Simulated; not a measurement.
# Run report: MoS2, single-point calculation

System: MoS2 (3 atoms in the cell).
Method: DFT LDA+D3(BJ), scalar-relativistic, plane waves, PAW, PAW set soft_1, no spin polarisation.

The structure derives from a Materials Project entry. Figures and captions count atoms from 1; the log counts them from 0 in places.

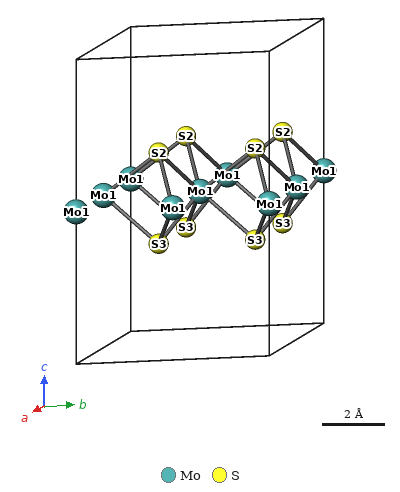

Fig. 1: The structure as given in the input (ball-and-stick view of the 2 × 2 repeat of the cell, with the vacuum cut short, seen slightly off an axis; atoms are numbered from 1 in the order of the input). Near neighbours in the crystal (not all of them lie inside the picture): Mo has 6 S at 2.38 Å; S has 3 Mo at 2.38 Å.

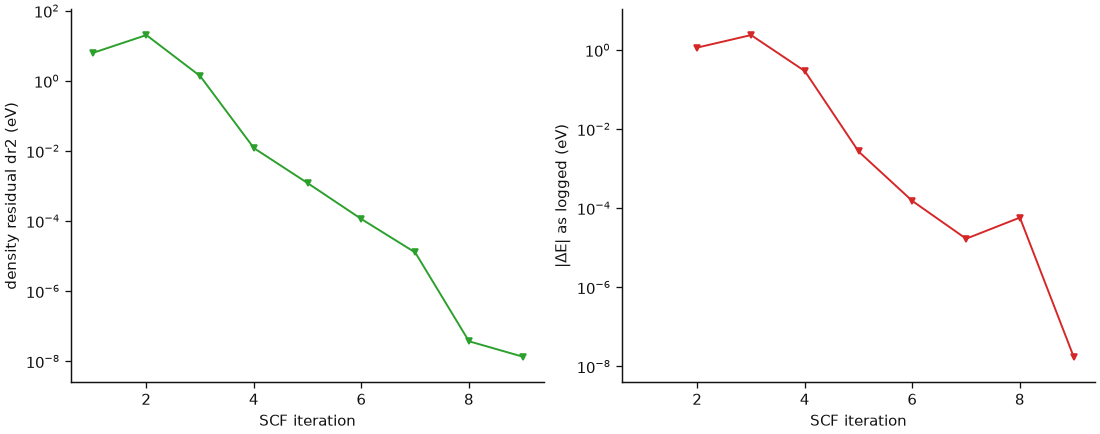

Fig. 2: Convergence of the self-consistent field: density residual dr2 and size of the energy change against the SCF iteration. The residual comes down, with one marked jump up, by a factor of about 3, at step 2.

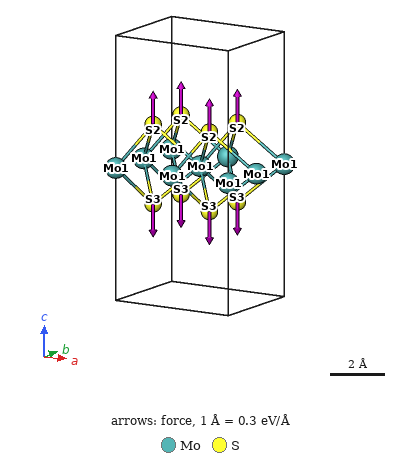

Fig. 3: Forces on the atoms as pink arrows (ball-and-stick view of the 2 × 2 repeat of the cell, with the vacuum cut short, seen slightly off an axis; atoms are numbered from 1 in the order of the input). The largest act on S2, S3 (0.39 eV/Å). The geometry is not a stationary point of this energy.

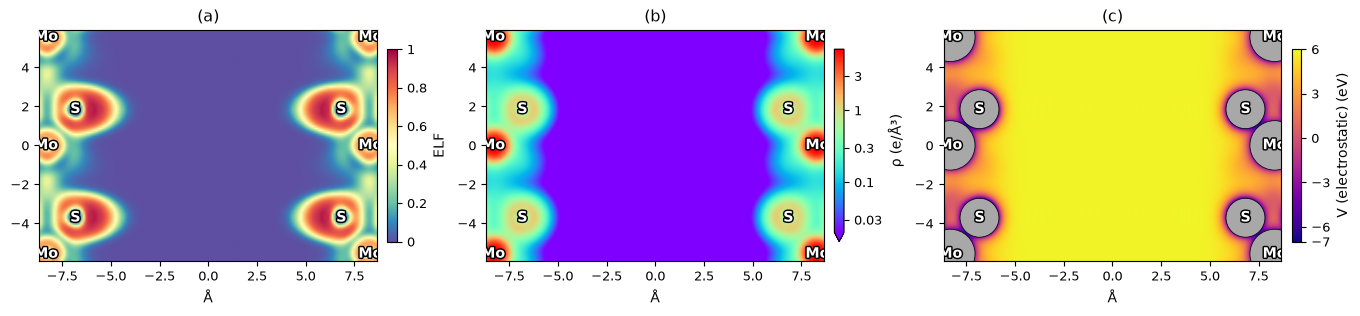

Fig. 4: (a) electron localisation function; (b) valence charge density (pseudo); (c) electrostatic potential energy of an electron on the (110) plane of the conventional cell. Grey discs, where drawn, cover atomic cores. The section cuts through Mo and S sites. Mo–S (2.38 Å): ρ is about 0.63 e/Å³ halfway; the ELF is about 0.45 at the midpoint. The density dies away to nearly zero in the voids. The strong features right at Mo lie inside the PAW spheres (semicore, d or f shells) and say nothing about bonding. Outside the cores the potential energy rises away from the atoms and is highest about 2.9 Å from the nearest atoms; outside the discs it spans about 13 eV, and its zero is arbitrary. The fields are those of the smooth PAW valence density.

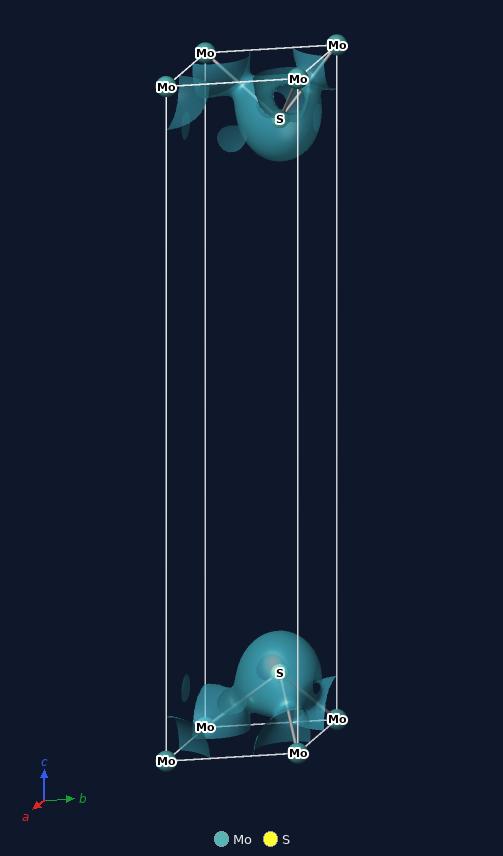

Fig. 5: Isosurface of the valence charge density (pseudo) at 0.5 e/Å³ (cyan), seen slightly off an axis. Sticks mark near contacts. The outline is the cell set on symmetry axes. At this value the density is joined into sheets; it holds about 70 % of the electrons treated as valence (semicore included). On the grid the lowest density along these lines, outside the cores, is 0.63 e/Å³ (Mo–S, 2.38 Å).

The input and output of the run follow.

**The input**
```yaml
crystal:
  lattice:
    - [3.2160434003, 0.0, 0.0]
    - [-1.6080217002, 2.7851752844, 0.0]
    - [0.0, 0.0, 16.6420597838]
  atoms:
    - { symbol: Mo, position: [0.0, 0.0, 0.0] }
    - { symbol: S, position: [0.3333333333, 0.6666666667, 0.0899177426] }
    - { symbol: S, position: [0.3333333333, 0.6666666667, 0.9100822574] }
basis:
  ecutwfc: 420
kpoints:
  mp_grid: { grid: [12, 12, 2] }
hamiltonian:
  xc: lda
  pseudopotentials: { kind: paw, paw: { folder: soft_1 } }
  dispersion: d3bj
scf:
  occupations: { method: gaussian, width: 0.05 }
output:
  forces: true
  stress: true
  eigenvalues: true
  write_density: true
  write_potential: true
  elf: true
  volumetric_format: npy
```

Launched with:
```bash
dft run input.yaml --threads 1 --pin off --max-ram 2048MiB --backend cpu --events-out ev --progress --plain --runs-dir out
```

**What the program printed**
```
Warning: [file] the record states the generating functional pbe (its physics header spells it `PBE`), which answers neither for hamiltonian.xc's functional nor for the lda family's — results may be inconsistent (PPs are generated against a specific XC)
Warning: [file] the record states the generating functional pbe (its physics header spells it `PBE`), which answers neither for hamiltonian.xc's functional nor for the lda family's — results may be inconsistent (PPs are generated against a specific XC)
Warning: the engine holds no damping parameters fitted to this dispersion correction and functional, so the run takes those fitted to pbe (hamiltonian.dispersion, under Limitations)
Engine: dft, aarch64-unknown-linux-gnu
Pseudopotentials: kind: paw
Pseudopotential: Mo, paw, valence charge 14, recommended cutoff 420 eV (normal), [file]
Pseudopotential: S, paw, valence charge 6, recommended cutoff 420 eV (normal), [file]
Functional definition: SPW92
  exchange = slater_x
  correlation = pw_c
Crystal: 3 atoms, lattice volume = 149.067 Å³
Basis set: ecut = 420 eV, 2947 PW (Γ)
Bands: 17, of which v1, the nominal top of the filled ones, is band 13 counted from 1 (12 counted from 0)
Symmetry: 12 space group operations
Space group: P-6m2 (ITA 187), of the structure as read, at distance tolerance 5.3e-5 Å
k-points: 38 of 288 (time reversal used)
Non-local potential: Mo, projectors of the file, l = 0: 3, l = 1: 2, l = 2: 2, l = 3: 1
Non-local potential: S, projectors of the file, l = 0: 2, l = 1: 2, l = 2: 1
PAW form: soft (Blöchl's): semilocal exchange-correlation on the pseudo side does not see the compensation charge
PAW frozen core: Mo, regenerated for the run's functional, and the local potential with it (the file was generated under x = pbe(κ = 0.804, μ = 0.2195149727645171), c = pbe(β = 0.06672455060314922))
PAW frozen core: S, regenerated for the run's functional, and the local potential with it (the file was generated under x = pbe(κ = 0.804, μ = 0.2195149727645171), c = pbe(β = 0.06672455060314922))
PAW one-centre angular grid: Mo, 590 points (default); XC on 64 Gauss nodes
PAW one-centre angular grid: S, 110 points (default); XC on 64 Gauss nodes
Initial density: superposition of atomic densities (neutral atoms: chi_scale 0, normalization atom)
Initial wavefunctions: pseudopotential atomic-orbital guess
Functional: x = slater, c = lda
SCF iter   1: F=—  HF=-6587.175718 eV  |F-HF|=—  |Δ(HF+E_count)|=         —  Δρ=5.31e-2  dr2=6.32e0  ethr=3.10e-3  ⟨swp⟩=10.9  Hψ=5249  notcnv=0
preconditioner: auto → none  [insulator: Δε(μ)=1.223 eV  Ē_g=8.962 eV  σ=0.050 eV  W_gap=1.00  n_scr=10 (ndim 8)  ℏωp=12.9 eV  f_vac=0.600  D(μ)=0.00/eV (n_scr^D=0)  ε∞_Penn≈3.1]
SCF iter   2: F=—  HF=-6588.337874 eV  |F-HF|=—  |Δ(HF+E_count)|=    1.16e0  Δρ=7.21e-2  dr2=2.05e1  ethr=3.10e-3  ⟨swp⟩=4.1  Hψ=2188  notcnv=0  recentre
preconditioner: auto → LDOS  [insulator: Δε(μ)=0.167 eV  Ē_g=7.537 eV  σ=0.050 eV  W_gap=0.84  n_scr=10 (ndim 8)  ℏωp=12.9 eV  f_vac=0.606  D(μ)=1.20/eV (n_scr^D=6)  ε∞_Penn≈3.9  β→1.0]
SCF iter   3: F=—  HF=-6585.941116 eV  |F-HF|=—  |Δ(HF+E_count)|=    2.40e0  Δρ=2.49e-2  dr2=1.39e0  ethr=3.10e-3  ⟨swp⟩=4.3  Hψ=1995  notcnv=0
SCF iter   4: F=—  HF=-6585.646505 eV  |F-HF|=—  |Δ(HF+E_count)|=   2.95e-1  Δρ=2.51e-3  dr2=1.22e-2  ethr=3.10e-3  ⟨swp⟩=3.5  Hψ=1505  notcnv=0
SCF iter   5: F=—  HF=-6585.643773 eV  |F-HF|=—  |Δ(HF+E_count)|=   2.73e-3  Δρ=7.37e-4  dr2=1.22e-3  ethr=4.69e-5  ⟨swp⟩=3.0  Hψ=1432  notcnv=0
SCF iter   6: F=—  HF=-6585.643620 eV  |F-HF|=—  |Δ(HF+E_count)|=   1.53e-4  Δρ=1.97e-4  dr2=1.15e-4  ethr=4.69e-6  ⟨swp⟩=2.8  Hψ=1080  notcnv=0
SCF iter   7: F=—  HF=-6585.643603 eV  |F-HF|=—  |Δ(HF+E_count)|=   1.70e-5  Δρ=6.78e-5  dr2=1.28e-5  ethr=4.43e-7  ⟨swp⟩=2.4  Hψ=922  notcnv=0
SCF iter   8: F=—  HF=-6585.643545 eV  |F-HF|=—  |Δ(HF+E_count)|=   5.82e-5  Δρ=5.35e-6  dr2=3.74e-8  ethr=3.85e-10  ⟨swp⟩=13.5  Hψ=6735  notcnv=0
SCF iter   9: F=-6585.643545 eV  HF=-6585.643545 eV  |F-HF|=1.24e-8  |Δ(HF+E_count)|=   1.77e-8  Δρ=2.02e-6  dr2=1.36e-8  ethr=1.44e-10  ⟨swp⟩=8.8  Hψ=4529  notcnv=0
SCF 1 converged in 9 iterations: F = -6585.643545 eV  dr2 = 1.36e-8
  greatest PAW one-centre occupation: 0.998 electrons in one spin orbital (limit 2), on the Mo atom at site 0 (counted from 0), in its partial waves of l = 0
WARN: The output density's exchange-correlation potential varies sharply where the density is thin. Do not read a vacuum level from v_tot or v_xc, or from such a field of the output density. On a cell that repeats whose density bears no net charge and no dipole along the vacuum's axis use v_es (v_loc + v_h of the components); under efield.dipole_correction with no amplitude use v_es + v_field, which holds any external_charges[].barrier, or the levels of the report's work_function block, which leave it out; under a non-zero efield.amplitude the vacuum is tilted and has no level; on a cell that repeats and bears such a dipole with no correction it is tilted too, and efield.dipole_correction with no amplitude gives each side of its ramp a level where efield: is served; in a cell that repeats whose density bears a net charge (total_charge, or a fill off its count) it is curved and has none; of a slab under crystal.periodic whose density bears no net charge use v_es, which has a level on each side, short of where the two are joined; of another it falls or rises all the way out and has none; of a slab beside external_charges read slab_vacuum_level instead, which it has where they leave it neutral. The grid or the basis barely resolves most such structure, and the values can differ between equally converged runs; as a rule a tighter scf.convergence.dr2_threshold does not remove it. Where the density itself ripples (under the LDA too) a higher basis.ecutwfc lessens it. The files hold the spikes' plane waves up to the density's cutoff. Files: v_tot_of_output_density and the like, and their columns of v_z.tsv (output.write_potential); v_xc_of_output_density and the like, and their columns of v_comp_z.tsv (output.write_potential_components). Measured: with its Gaussian average of σ = 0.25 Å subtracted twice, the exchange-correlation potential is over 0.1 eV at 83 of the grid points where the equally averaged density (valence and model cores) is under 1e-3 e/Å³, and 0.172 eV at the most among them, at an averaged density of 1.6e-5 e/Å³. The input density's (outcome.potential() and, of a run that writes arrays, v_tot and v_xc) is over 0.1 eV, so measured, at 83 points of its own thin density, 0.173 eV at the most. See output.write_potential in the manual, Limitations
SCF converged after 9 iterations
Free energy (F): -6585.643545 eV
Harris-Foulkes:  -6585.643545 eV  (|F-HF|=1.24e-8)
Internal energy: -6585.643545 eV  (E = F + TS)
E sigma→0 (E₀):  -6585.643545 eV
Fermi energy:    0.406769 eV
--- Per-component energies (eV) ---
  E_band       = -432.594609
  E_kinetic    = 635.972485
  E_local      = -12292.847617  (includes V_loc(G=0)·N_el)
  E_nonlocal   = 224.248424
  E_hartree    = 5784.604317
  E_xc         = -352.009545
  E_vxc        = -385.762326  (∫ρ·V_xc dr)
  E_paw        = -4253.513735  (= ΣΔE_a)
  E_vpaw       = -183.404742  (= ΣTr[D̂ρ^β])
  E_aug_tail   = 0.000039  (compensation charges beyond the density's cutoff)
  E_ewald      = 3668.058935
  E_disp       = -0.936059  (pairwise vdW)
  E_core_change = 0.779211  (= ΣΔE_core)
  E_smearing   = -0.000000  (= −TS)
  E_closure    = 0.000000  (closes the sum)
  Σ components = -6585.643545   (vs F -6585.643545, Δ=0.00e0)
--- Forces (eV/Å), atoms counted from 1 ---
  atom   1  Mo    -0.00000000    -0.00000000     0.00000000
  atom   2  S     -0.00000000    -0.00000000     0.38552386
  atom   3  S     -0.00000000    -0.00000000    -0.38552386
  max |Σ_I F_I| component: 5.78e-17 eV/Å
--- Stress (GPa, compression-positive) ---
       -3.471034      -0.000000       0.000000
       -0.000000      -3.471034      -0.000000
        0.000000      -0.000000       1.227745
  P = ⅓ Tr σ = -1.9048 GPa (-19.048 kbar)
--- Band table (eV; the first three rows and the last of 38) ---
  k-point 0: bands = ["-61.1403", "-35.3337", "-35.1682", "-35.1682", "-14.5460", "-12.9941", "-6.0844", "-3.4086", "-3.4086", "-2.2107", "-2.2107", "-1.9013", "-0.1091", "2.2962", "2.2962", "2.7311", "2.7311"]
  k-point 1: bands = ["-61.1403", "-35.3337", "-35.1682", "-35.1682", "-14.5460", "-12.9941", "-6.0845", "-3.4086", "-3.4086", "-2.2107", "-2.2107", "-1.9014", "-0.1091", "2.2961", "2.2961", "2.7310", "2.7310"]
  k-point 2: bands = ["-61.1381", "-35.3289", "-35.1925", "-35.1737", "-14.4452", "-12.9604", "-5.9766", "-3.6149", "-3.3006", "-2.7207", "-2.3672", "-1.5160", "-0.1884", "2.1641", "2.4690", "2.4877", "2.6062"]
  k-point 37: bands = ["-61.1019", "-35.4381", "-35.3896", "-35.2530", "-12.5052", "-12.2725", "-5.9288", "-5.0145", "-4.5500", "-4.0187", "-3.1877", "-2.3042", "-0.5461", "0.9243", "2.8988", "3.1912", "4.4361"]
```

**Key numbers**

- outcome: converged
- space group (tolerance 0.01 Å): P-6m2 (187)
- electrons treated: 26
- free energy: −6585.6435 eV
- Fermi energy: 0.407 eV
- gap on the k-point mesh: 1.03 eV
- pressure: −1.90 GPa
- largest force (length of the vector): 0.386 eV/Å
- hardware: 1 thread of Arm Neoverse N1, 98 GiB of memory available, shared host
- wall time: 27 s
- peak memory: 0.36 GiB

**Notes**

Notes on the run: the PAW datasets were made with another functional; the exchange-correlation potential is rough where the density is thin; the dispersion correction has no parameters fitted for this combination and takes those fitted for PBE.
